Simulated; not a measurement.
# Si: a line through an energy map, part 2 of 2

One line of a two-coordinate grid on Si (C2/m, No. 12; 8 atoms in the cell): strain +e along z and -e/2 along x and y is varied, at amplitude of mode 4 (91 cm⁻¹) = −0.558 Å.

DFT PBE, scalar-relativistic, plane waves, PAW. The steps go on from the part before.

### 7 Changed: symmetry.detect false, ecutwfc left out

File input.yaml:

```yaml
crystal:
  lattice:
    - [6.9563139221, -1.9334397594, -0.0049437215]
    - [6.9563139221, 1.9334397594, -0.0049437215]
    - [-0.7559043688, 0.0, 6.3195533039]
  atoms:
    - { symbol: Si, position: [0.0040099648, 0.1073143682, 0.8741221558] }
    - { symbol: Si, position: [0.8926856318, 0.9959900352, 0.1258778442] }
    - { symbol: Si, position: [0.5020059406, 0.6164546308, 0.6536328742] }
    - { symbol: Si, position: [0.3835453692, 0.4979940594, 0.3463671258] }
    - { symbol: Si, position: [0.357299403, 0.0684877152, 0.0570686657] }
    - { symbol: Si, position: [0.9315122848, 0.642700597, 0.9429313343] }
    - { symbol: Si, position: [0.6914964726, 0.7625550666, 0.5855965457] }
    - { symbol: Si, position: [0.2374449334, 0.3085035274, 0.4144034543] }
  symmetry: { detect: false }
kpoints:
  mp_grid: { grid: [10, 10, 6] }
hamiltonian:
  xc: pbe
  pseudopotentials: { kind: paw, paw: { folder: soft_1 } }
scf:
  occupations: { method: gaussian, width: 0.03 }
output:
  forces: true
  eigenvalues: true
  stress: true
```

The run is started by

```sh
$ dft run input.yaml --threads 4 --pin off --max-ram 8192MiB --backend cpu --events-out ev --progress --plain --runs-dir out
```

Log, cut to the lines that bear on the results:

```text
Warning: RAYON_NUM_THREADS=4 ignored (pool sized by the plan → 4); use --threads N
[...]
Pseudopotentials: kind: paw
Pseudopotential: Si, paw, valence charge 4, recommended cutoff 420 eV (normal), <dir>
Functional definition: PBE
[...]
Crystal: 8 atoms, lattice volume = 169.977 Å³
Basis set: ecut = 420 eV, 3327 PW (Γ), exchange–correlation on 100×100×90 points (8 copies of the dense FFT grid, shifted against one another)
Bands: 24, of which v1, the nominal top of the filled ones, is band 16 counted from 1 (15 counted from 0)
Symmetry: 1 space group operations
k-points: 304 of 600 (time reversal used)
[...]
SCF iter   1: F=—  HF=-5086.060092 eV  |F-HF|=—  |Δ(HF+E_count)|=         —  Δρ=4.19e-2  dr2=3.10e0  ethr=3.10e-3  ⟨swp⟩=8.6  Hψ=47540  notcnv=0
[...]
SCF iter   8: F=-5085.346334 eV  HF=-5085.346334 eV  |F-HF|=1.20e-8  |Δ(HF+E_count)|=   2.96e-7  Δρ=2.34e-6  dr2=1.66e-8  ethr=3.13e-10  ⟨swp⟩=12.0  Hψ=39593  notcnv=0
[...]
SCF converged after 8 iterations
Free energy (F): -5085.346334 eV
[...]
E sigma→0 (E₀):  -5085.346334 eV
Fermi energy:    6.214564 eV
[...]
--- Forces (eV/Å), atoms counted from 1 ---
  atom   1  Si     0.50936847    -0.39499109     0.25753098
  atom   2  Si    -0.50937221    -0.39499262    -0.25753082
  atom   3  Si     0.06426795    -0.25868527    -0.05966586
  atom   4  Si    -0.06427280    -0.25868525     0.05966556
  atom   5  Si    -0.55401569     0.97742419     0.44029240
  atom   6  Si     0.55402034     0.97742444    -0.44028800
  atom   7  Si    -0.04136510    -0.32374982     0.54693653
  atom   8  Si     0.04137092    -0.32375081    -0.54693977
[...]
--- Stress (GPa, compression-positive) ---
       -2.208410      -0.000003      -1.370997
       -0.000003      -1.800478      -0.000002
       -1.370998      -0.000002      -2.307623
  P = ⅓ Tr σ = -2.1055 GPa (-21.055 kbar)
--- Band table (eV; the first three rows and the last of 304) ---
[... band rows left out ...]
[...]
```

Run time: 35 s. Hardware: 4 threads of Arm Neoverse V1, shared host; peak memory 1.2 GiB.

| run | ending | energy change | pressure (GPa) | gap (eV) | force (eV/Å) | cycles | time |
| --- | --- | --- | --- | --- | --- | --- | --- |
| step 6 | converged | 0 | -2.1 | 0.38 | 1.21 | 8 | 26 s |
| variant | converged | 0.0 meV/atom | -2.1 | 0.38 | 1.21 | 8 | 35 s |

Energy and cycle count are those of the reference, so the change (use of symmetry) left the result and the number of cycles as they were.

### 8 Point (−0.558 Å, 2.33 %)

File input.yaml:

```yaml
crystal:
  lattice:
    - [6.8787226371, -1.9109151862, -0.0337271026]
    - [6.8787226371, 1.9109151862, -0.0337271026]
    - [-0.7735169406, 0.0, 6.4667988959]
  atoms:
    - { symbol: Si, position: [0.0040099648, 0.1073143682, 0.8741221558] }
    - { symbol: Si, position: [0.8926856318, 0.9959900352, 0.1258778442] }
    - { symbol: Si, position: [0.5020059406, 0.6164546308, 0.6536328742] }
    - { symbol: Si, position: [0.3835453692, 0.4979940594, 0.3463671258] }
    - { symbol: Si, position: [0.357299403, 0.0684877152, 0.0570686657] }
    - { symbol: Si, position: [0.9315122848, 0.642700597, 0.9429313343] }
    - { symbol: Si, position: [0.6914964726, 0.7625550666, 0.5855965457] }
    - { symbol: Si, position: [0.2374449334, 0.3085035274, 0.4144034543] }
basis:
  ecutwfc: 420
kpoints:
  mp_grid: { grid: [10, 10, 6] }
hamiltonian:
  xc: pbe
  pseudopotentials: { kind: paw, paw: { folder: soft_1 } }
scf:
  occupations: { method: gaussian, width: 0.03 }
output:
  forces: true
  stress: true
  eigenvalues: true
```

The run is started by

```sh
$ dft run input.yaml --threads 4 --pin off --max-ram 8192MiB --backend cpu --events-out ev --progress --plain --runs-dir out
```

Log, cut to the lines that bear on the results:

```text
Warning: RAYON_NUM_THREADS=4 ignored (pool sized by the plan → 4); use --threads N
[...]
[... 3 set-up lines as earlier in the session ...]
[...]
Crystal: 8 atoms, lattice volume = 169.908 Å³
Basis set: ecut = 420 eV, 3313 PW (Γ), exchange–correlation on 96×96×90 points (8 copies of the dense FFT grid, shifted against one another)
Bands: 24, of which v1, the nominal top of the filled ones, is band 16 counted from 1 (15 counted from 0)
[... 2 set-up lines as earlier in the session ...]
k-points: 172 of 600 (time reversal used)
[...]
SCF iter   1: F=—  HF=-5086.027562 eV  |F-HF|=—  |Δ(HF+E_count)|=         —  Δρ=4.20e-2  dr2=3.15e0  ethr=3.10e-3  ⟨swp⟩=8.7  Hψ=26905  notcnv=0
[...]
SCF iter   8: F=-5085.301818 eV  HF=-5085.301818 eV  |F-HF|=1.76e-8  |Δ(HF+E_count)|=   6.36e-7  Δρ=2.77e-6  dr2=2.14e-8  ethr=3.13e-10  ⟨swp⟩=12.1  Hψ=22941  notcnv=0
[...]
SCF converged after 8 iterations
Free energy (F): -5085.301818 eV
[...]
E sigma→0 (E₀):  -5085.301818 eV
Fermi energy:    6.185295 eV
[...]
--- Forces (eV/Å), atoms counted from 1 ---
  atom   1  Si     0.36924102    -0.36978151     0.25329628
  atom   2  Si    -0.36924102    -0.36978151    -0.25329628
  atom   3  Si    -0.11823803    -0.23436172    -0.02869702
  atom   4  Si     0.11823803    -0.23436172     0.02869702
  atom   5  Si    -0.59737333     0.96829770     0.57221023
  atom   6  Si     0.59737333     0.96829770    -0.57221023
  atom   7  Si     0.06295664    -0.36415670     0.70607680
  atom   8  Si    -0.06295664    -0.36415670    -0.70607680
[...]
--- Stress (GPa, compression-positive) ---
       -0.869495      -0.000000      -1.127262
       -0.000000      -0.281628      -0.000000
       -1.127262      -0.000000      -4.951271
  P = ⅓ Tr σ = -2.0341 GPa (-20.341 kbar)
--- Band table (eV; the first three rows and the last of 172) ---
[... band rows left out ...]
[...]
```

It took 19 s on 4 threads of Arm Neoverse V1, shared host; peak memory 0.83 GiB.

On the map this point reads 0.64 eV.

### 9 The run at (−0.558 Å, 4.67 %)

input.yaml: that of step 8 with these lines changed.

```diff
@@ -2,5 +2,5 @@
   lattice:
-    - [6.8787226371, -1.9109151862, -0.0337271026]
-    - [6.8787226371, 1.9109151862, -0.0337271026]
-    - [-0.7735169406, 0.0, 6.4667988959]
+    - [6.8007983423, -1.888293941, -0.0626340174]
+    - [6.8007983423, 1.888293941, -0.0626340174]
+    - [-0.7912051028, 0.0, 6.6146764432]
   atoms:
```

The run is started by

```sh
$ dft run input.yaml --threads 4 --pin off --max-ram 8192MiB --backend cpu --events-out ev --progress --plain --runs-dir out
```

Log, cut to the lines that bear on the results:

```text
[...]
SCF converged after 8 iterations
Free energy (F): -5085.159538 eV
[...]
E sigma→0 (E₀):  -5085.159538 eV
Fermi energy:    6.178770 eV
[...]
--- Forces (eV/Å), atoms counted from 1 ---
  atom   1  Si     0.24005930    -0.33876814     0.23196651
  atom   2  Si    -0.24005930    -0.33876814    -0.23196651
  atom   3  Si    -0.30480050    -0.20873232     0.01055436
  atom   4  Si     0.30480050    -0.20873232    -0.01055436
  atom   5  Si    -0.64926743     0.93908194     0.67752807
  atom   6  Si     0.64926743     0.93908194    -0.67752807
  atom   7  Si     0.17100099    -0.39158094     0.82466523
  atom   8  Si    -0.17100099    -0.39158094    -0.82466523
[...]
--- Stress (GPa, compression-positive) ---
        0.546048       0.000000      -0.826596
        0.000000       1.398200       0.000000
       -0.826596       0.000000      -7.474132
  P = ⅓ Tr σ = -1.8433 GPa (-18.433 kbar)
--- Band table (eV; the first three rows and the last of 172) ---
  k-point 0: bands = ["-6.2330", "-3.8809", "-3.8664", "-3.6112", "-1.1754", "-0.9276", "0.6138", "1.3669", "2.4162", "3.5648", "3.8655", "4.4087", "4.8327", "5.3717", "5.3724", "6.0564", "7.2169", "7.4471", "7.5547", "7.6877", "8.0801", "8.4162", "8.7103"]
[...]
```

It took 19 s on 4 threads of Arm Neoverse V1, shared host; peak memory 0.83 GiB.

On the map this point reads 0.78 eV.

### 10 The run at (−0.558 Å, 7.00 %)

input.yaml: that of step 9 with these lines changed.

```diff
@@ -2,5 +2,5 @@
   lattice:
-    - [6.8007983423, -1.888293941, -0.0626340174]
-    - [6.8007983423, 1.888293941, -0.0626340174]
-    - [-0.7912051028, 0.0, 6.6146764432]
+    - [6.7232070573, -1.8657693678, -0.0914173985]
+    - [6.7232070573, 1.8657693678, -0.0914173985]
+    - [-0.8088176746, 0.0, 6.7619220352]
   atoms:
```

The run is started by

```sh
$ dft run input.yaml --threads 4 --pin off --max-ram 8192MiB --backend cpu --events-out ev --progress --plain --runs-dir out
```

Log, cut to the lines that bear on the results:

```text
Warning: RAYON_NUM_THREADS=4 ignored (pool sized by the plan → 4); use --threads N
[...]
[... 3 set-up lines as earlier in the session ...]
[...]
Crystal: 8 atoms, lattice volume = 169.367 Å³
Basis set: ecut = 420 eV, 3327 PW (Γ), exchange–correlation on 96×96×96 points (8 copies of the dense FFT grid, shifted against one another)
Bands: 24, of which v1, the nominal top of the filled ones, is band 16 counted from 1 (15 counted from 0)
[... 2 set-up lines as earlier in the session ...]
k-points: 172 of 600 (time reversal used)
[...]
SCF iter   1: F=—  HF=-5085.709676 eV  |F-HF|=—  |Δ(HF+E_count)|=         —  Δρ=4.25e-2  dr2=3.32e0  ethr=3.10e-3  ⟨swp⟩=8.7  Hψ=27203  notcnv=0
[...]
SCF iter   8: F=-5084.923045 eV  HF=-5084.923045 eV  |F-HF|=2.22e-8  |Δ(HF+E_count)|=   1.37e-6  Δρ=3.97e-6  dr2=4.41e-8  ethr=3.13e-10  ⟨swp⟩=12.2  Hψ=23863  notcnv=0
[...]
SCF converged after 8 iterations
Free energy (F): -5084.923045 eV
[...]
E sigma→0 (E₀):  -5084.923033 eV
Entropy (-TS):   -0.000026 eV (-0.003 meV/atom)
Fermi energy:    6.183125 eV
[...]
--- Forces (eV/Å), atoms counted from 1 ---
  atom   1  Si     0.12334994    -0.30190457     0.19174893
  atom   2  Si    -0.12334994    -0.30190457    -0.19174893
  atom   3  Si    -0.49335802    -0.18213646     0.05765335
  atom   4  Si     0.49335802    -0.18213646    -0.05765335
  atom   5  Si    -0.70588396     0.89170499     0.76221170
  atom   6  Si     0.70588396     0.89170499    -0.76221170
  atom   7  Si     0.28275936    -0.40766100     0.90345727
  atom   8  Si    -0.28275936    -0.40766100    -0.90345727
[...]
--- Stress (GPa, compression-positive) ---
        2.003823       0.000000      -0.483932
        0.000000       3.212138       0.000000
       -0.483932       0.000000      -9.829258
  P = ⅓ Tr σ = -1.5378 GPa (-15.378 kbar)
--- Band table (eV; the first three rows and the last of 172) ---
[... band rows left out ...]
[...]
```

Wall time 18 s (4 threads of Arm Neoverse V1, shared host); peak memory 0.83 GiB.

Energy on the map's scale: 1.02 eV.

### 11 What came out

This closing draws on all 2 parts.

| strain +e along z and -e/2 along x and y (%) | step | energy (eV) | slope (eV per %) | pressure (GPa) | band gap on the k-mesh (eV) | largest force on an atom (eV/Å) |
| --- | --- | --- | --- | --- | --- | --- |
| −7.00 | 3 | 1.06 | −0.13 | −1.58 | 0.09 | 1.10 |
| −4.67 | 4 | 0.80 | −0.09 | −1.88 | 0.25 | 1.06 |
| −2.33 | 5 | 0.65 | −0.04 | −2.06 | 0.32 | 1.13 |
| 0.00 | 6 | 0.60 | 0.00 | −2.11 | 0.38 | 1.21 |
| 2.33 | 8 | 0.64 | 0.04 | −2.03 | 0.35 | 1.27 |
| 4.67 | 9 | 0.78 | 0.08 | −1.84 | 0.25 | 1.33 |
| 7.00 | 10 | 1.02 | 0.12 | −1.54 | 0.07 | 1.37 |

Energies count from the relaxed high-symmetry cell. Slopes come from the forces (and the stress, where the cell changes), not from differences of energies.

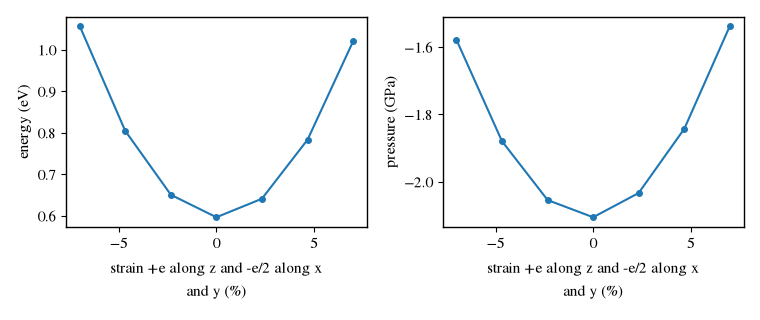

Energy and pressure along the line.

```csv
run,outcome
"step 7, run with symmetry.detect false, ecutwfc left out (against step 6)",0.0 meV/atom
```

In words: Along the line the energy is lowest at 0.00 %, 0.60 eV from the zero. A fit to energies and slopes at the lowest point and its two neighbours puts the minimum at 0.105 %, with a curvature of about 0.018 eV per %². The highest point computed, at −7.00 %, lies 0.46 eV above the lowest. This is one cut through a surface in two coordinates; the map's lowest point lies off it. A rigid map gives upper bounds: relaxing the other coordinates can only lower a point. The gap on the mesh closes on part of the grid.

The gaps are Kohn-Sham values of a semilocal functional, not quasiparticle or optical gaps. Such gaps usually fall short of the measured ones.
